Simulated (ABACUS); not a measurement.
## CaSe: band-structure run (part 1 of 2)

CaSe (2 atoms in the cell), computed with Kohn-Sham DFT of a periodic cell, LDA, PseudoDojo NC SR 0.4.1 LDA stringent, no spin polarisation (ABACUS 3.10.1).

The structure derives from an entry of the Crystallography Open Database.

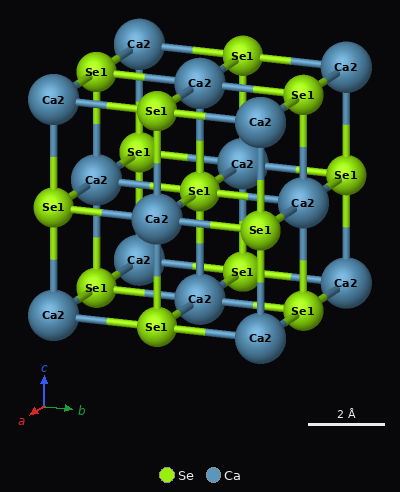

The structure (ball-and-stick view of the cell 4 times as large as that of the calculation, set on its symmetry axes, seen slightly off an axis; atoms are numbered from 1 in the order of the input). An atom can appear more than once, as a periodic image. Near neighbours in the periodic cell (some may lie outside the picture): Se has 6 Ca at 2.96 Å; Ca has 6 Se at 2.96 Å.

**The input**
```
INPUT_PARAMETERS
suffix              CaSe
calculation         scf
basis_type          pw
pseudo_dir          ./
symmetry            1
dft_functional      pz
ecutwfc             105
pseudo_rcut         7
nspin               1
nbands              27
ks_solver           dav
smearing_method     fd
smearing_sigma      0.00367493
scf_thr             1e-08
scf_nmax            100
mixing_type         broyden
mixing_beta         0.7
cal_force           1
cal_stress          1
out_chg             1
kpar                4
```

**File STRU**
```
ATOMIC_SPECIES
Se 78.9710 Se.upf
Ca 40.0780 Ca.upf

LATTICE_CONSTANT
7.8998399860

LATTICE_VECTORS
0.0000000000 0.7071067812 0.7071067812
0.7071067812 0.0000000000 0.7071067812
0.7071067812 0.7071067812 0.0000000000

ATOMIC_POSITIONS
Cartesian

Se
0.0
1
0.7071067812 0.7071067812 0.7071067812 1 1 1

Ca
0.0
1
0.0000000000 0.0000000000 0.0000000000 1 1 1
```

**File KPT**
```
K_POINTS
0
Gamma
6 6 6 0 0 0
```

Hardware: 4 threads of Intel Xeon (Sapphire Rapids), 192 GiB of memory available, shared host.

Run as:
```bash
OMP_NUM_THREADS=1 mpirun -np 4 abacus > log
```

**What the program printed**
```
ABACUS v3.10.1

               Atomic-orbital Based Ab-initio Computation at UStc

 ------------------------------------------------------------------------------------

 READING GENERAL INFORMATION
                           global_out_dir = OUT.CaSe/
                           global_in_card = INPUT
                               pseudo_dir = ./
                              orbital_dir =
                                    DSIZE = 4
                                    GSIZE = 1

 READING UNITCELL INFORMATION
                                    ntype = 2
                  lattice constant (Bohr) = 7.89984
              lattice constant (Angstrom) = 4.18041

 READING ATOM TYPE 1
                               atom label = Se
                      L=0, number of zeta = 1
                      L=1, number of zeta = 1
                      L=2, number of zeta = 1
             number of atom for this type = 1

 READING ATOM TYPE 2
                               atom label = Ca
                      L=0, number of zeta = 1
                      L=1, number of zeta = 1
                      L=2, number of zeta = 1
             number of atom for this type = 1

                        TOTAL ATOM NUMBER = 2
CARTESIAN COORDINATES ( UNIT =       7.899839986000 Bohr ).
    atom                   x                   y                   z     mag                  vx                  vy                  vz
tauc_Se1            0.7071067812        0.7071067812        0.7071067812  0.0000        0.0000000000        0.0000000000        0.0000000000
tauc_Ca1            0.0000000000        0.0000000000        0.0000000000  0.0000        0.0000000000        0.0000000000        0.0000000000

                          Volume (Bohr^3) = 348.61
                             Volume (A^3) = 51.6586

 Lattice vectors: (Cartesian coordinate: in unit of a_0)
                   +0           +0.707107           +0.707107
            +0.707107                  +0           +0.707107
            +0.707107           +0.707107                  +0
 Reciprocal vectors: (Cartesian coordinate: in unit of 2 pi/a_0)
            -0.707107           +0.707107           +0.707107
            +0.707107           -0.707107           +0.707107
            +0.707107           +0.707107           -0.707107
 The esolver type has been set to : ksdft_pw

                PAO radial cut off (Bohr) = 7

 Read in pseudopotential file is Se.upf
                     pseudopotential type = NC
          exchange-correlation functional = SLAPWNOGXNOGC
                 nonlocal core correction = 1
                        valence electrons = 24
                                     lmax = 2
                           number of zeta = 5
                     number of projectors = 6
                           L of projector = 0
                           L of projector = 0
                           L of projector = 1
                           L of projector = 1
                           L of projector = 2
                           L of projector = 2
 XC functional updated to : pz
          exchange-correlation functional = PZ
                PAO radial cut off (Bohr) = 7

 Read in pseudopotential file is Ca.upf
                     pseudopotential type = NC
          exchange-correlation functional = SLAPWNOGXNOGC
                 nonlocal core correction = 1
                        valence electrons = 10
                                     lmax = 2
                           number of zeta = 3
                     number of projectors = 6
                           L of projector = 0
                           L of projector = 0
                           L of projector = 1
                           L of projector = 1
                           L of projector = 2
                           L of projector = 2
 XC functional updated to : pz
          exchange-correlation functional = PZ
     initial pseudo atomic orbital number = 18

 SETUP THE ELECTRONS NUMBER
            electron number of element Se = 24
      total electron number of element Se = 24
            electron number of element Ca = 10
      total electron number of element Ca = 10
            AUTOSET number of electrons:  = 34
                           occupied bands = 17
                                   NBANDS = 27
                                   NLOCAL = 18

%%%%%%%%%%%%%%%%%%%%%%%%%%%%%%%%%%%%%%%%%%%%%%%%%%%%%%%%%%%%%%%%%%%%%%%%%%%%%%%%%%%%%%%%%%%%%%%%%%%%%%%%%%
 Warning: the number of valence electrons in pseudopotential > 6 for Se: [Ar] 3d10 4s2 4p4
 Warning: the number of valence electrons in pseudopotential > 2 for Ca: [Ar] 4s2
 Pseudopotentials with additional electrons can yield (more) accurate outcomes, but may be less efficient.
 If you're confident that your chosen pseudopotential is appropriate, you can safely ignore this warning.
%%%%%%%%%%%%%%%%%%%%%%%%%%%%%%%%%%%%%%%%%%%%%%%%%%%%%%%%%%%%%%%%%%%%%%%%%%%%%%%%%%%%%%%%%%%%%%%%%%%%%%%%%%

 SETUP THE PLANE WAVE BASIS
 energy cutoff for charge/potential (unit:Ry) = 420
            fft grid for charge/potential = [ 54, 54, 54 ]
                        fft grid division = [ 1, 1, 1 ]
        big fft grid for charge/potential = [ 54, 54, 54 ]
                                     nbxx = 157464
                                     nrxx = 157464

 SETUP PLANE WAVES FOR CHARGE/POTENTIAL
                    number of plane waves = 50629
                         number of sticks = 1801

 PARALLEL PW FOR CHARGE/POTENTIAL
     PROC   COLUMNS(POT)             PW
        1           1801          50629
 --------------- sum -------------------
        1           1801          50629
                            number of |g| = 445
                                  max |g| = 662
                                  min |g| = 0

----------- Double Check Mixing Parameters Begin ------------
mixing_type: broyden
mixing_beta: 0.7
mixing_gg0: 1
mixing_gg0_min: 0.1
mixing_ndim: 8
----------- Double Check Mixing Parameters End ------------

 LATTICE VECTORS: (CARTESIAN COORDINATE: IN UNIT OF A0)
                   +0           +0.707107           +0.707107
            +0.707107                  +0           +0.707107
            +0.707107           +0.707107                  +0
                       right hand lattice = 1
                                   NORM_A = 1
                                   NORM_B = 1
                                   NORM_C = 1
                           ALPHA (DEGREE) = 60
                           BETA  (DEGREE) = 60
                           GAMMA (DEGREE) = 60

 The lattice vectors have been changed (STRU_SIMPLE.cif)

(for optimal symmetric configuration:)
                             BRAVAIS TYPE = 3
                     BRAVAIS LATTICE NAME = 03. Cubic F (face-centered)
                                    ibrav = 3
                                    IBRAV = 3
                                  BRAVAIS = FACE CENTERED CUBIC
                       LATTICE CONSTANT A = 1.41421
Original cell was already a primitive cell.
                        ROTATION MATRICES = 48
              PURE POINT GROUP OPERATIONS = 48
                   SPACE GROUP OPERATIONS = 48
                              POINT GROUP = O_h
               POINT GROUP IN SPACE GROUP = O_h

 SETUP K-POINTS
                                    nspin = 1
                   Input type of k points = Monkhorst-Pack(Gamma)
                                   nkstot = 216
                       right hand lattice = 1
(for reciprocal lattice: )
                             BRAVAIS TYPE = 2
                     BRAVAIS LATTICE NAME = 02. Cubic I (body-centered)
                                    ibrav = 2
                       right hand lattice = 1
(for k-lattice: )
                             BRAVAIS TYPE = 2
                     BRAVAIS LATTICE NAME = 02. Cubic I (body-centered)
                                    ibrav = 2
                       right hand lattice = 1
                        ROTATION MATRICES = 48
                               nkstot_ibz = 16
K-POINTS REDUCTION ACCORDING TO SYMMETRY
     IBZ    DIRECT_X    DIRECT_Y    DIRECT_Z  WEIGHT  ibz2bz
       1  0.00000000  0.00000000  0.00000000  0.0046       0
       2  0.16666667  0.16666667  0.16666667  0.0370       1
       3  0.33333333  0.33333333  0.33333333  0.0370       2
       4  0.50000000  0.50000000  0.50000000  0.0185       3
       5  0.16666667  0.16666667  0.00000000  0.0278       7
       6  0.33333333  0.33333333  0.16666667  0.1111       8
       7  0.50000000  0.50000000  0.33333333  0.1111       9
       8  0.50000000  0.33333333  0.33333333  0.1111      10
       9  0.33333333  0.16666667  0.16666667  0.0556      11
      10  0.33333333  0.33333333  0.00000000  0.0278      14
      11  0.50000000  0.50000000  0.16666667  0.1111      15
      12 -0.33333333  0.33333333  0.33333333  0.0556      16
      13  0.50000000  0.50000000  0.00000000  0.0139      21
      14  0.50000000  0.33333333  0.16666667  0.1111      51
      15  0.50000000  0.33333333 -0.33333333  0.1111      52
      16  0.50000000  0.33333333 -0.16666667  0.0556      58

                               nkstot now = 16
[... K-POINTS DIRECT COORDINATES: 16 rows ...]

           k-point number in this process = 4
       minimum distributed K point number = 4
[... stars of the k points ...]

[... K-POINTS CARTESIAN COORDINATES: 4 rows ...]

[... K-POINTS DIRECT COORDINATES: 4 rows ...]

 SETUP PLANE WAVES FOR WAVE FUNCTIONS
     energy cutoff for wavefunc (unit:Ry) = 105
              fft grid for wave functions = [ 54, 54, 54 ]
                    number of plane waves = 7391
                         number of sticks = 499

 PARALLEL PW FOR WAVE FUNCTIONS
     PROC   COLUMNS(POT)             PW
        1            499           7391
 --------------- sum -------------------
        1            499           7391

 SETUP NONLOCAL PSEUDOPOTENTIALS IN PLANE WAVE BASIS
 Se non-local projectors:
 projector 1 L=0
 projector 2 L=0
 projector 3 L=1
 projector 4 L=1
 projector 5 L=2
 projector 6 L=2
 Ca non-local projectors:
 projector 1 L=0
 projector 2 L=0
 projector 3 L=1
 projector 4 L=1
 projector 5 L=2
 projector 6 L=2
      TOTAL NUMBER OF NONLOCAL PROJECTORS = 36

 Init Non-Local PseudoPotential table :
 Init Non-Local-Pseudopotential done.

                                     npwx = 6327

 Make real space PAO into reciprocal space.
       max mesh points in Pseudopotential = 701
     dq(describe PAO in reciprocal space) = 0.01
                                    max q = 1234
```

Timing: the LDA band structure behind this (2 atoms in its input) needed 12 s on 4 MPI ranks of Intel Xeon Platinum 8488C (Sapphire Rapids). The machine was shared with other jobs, which can slow a run.
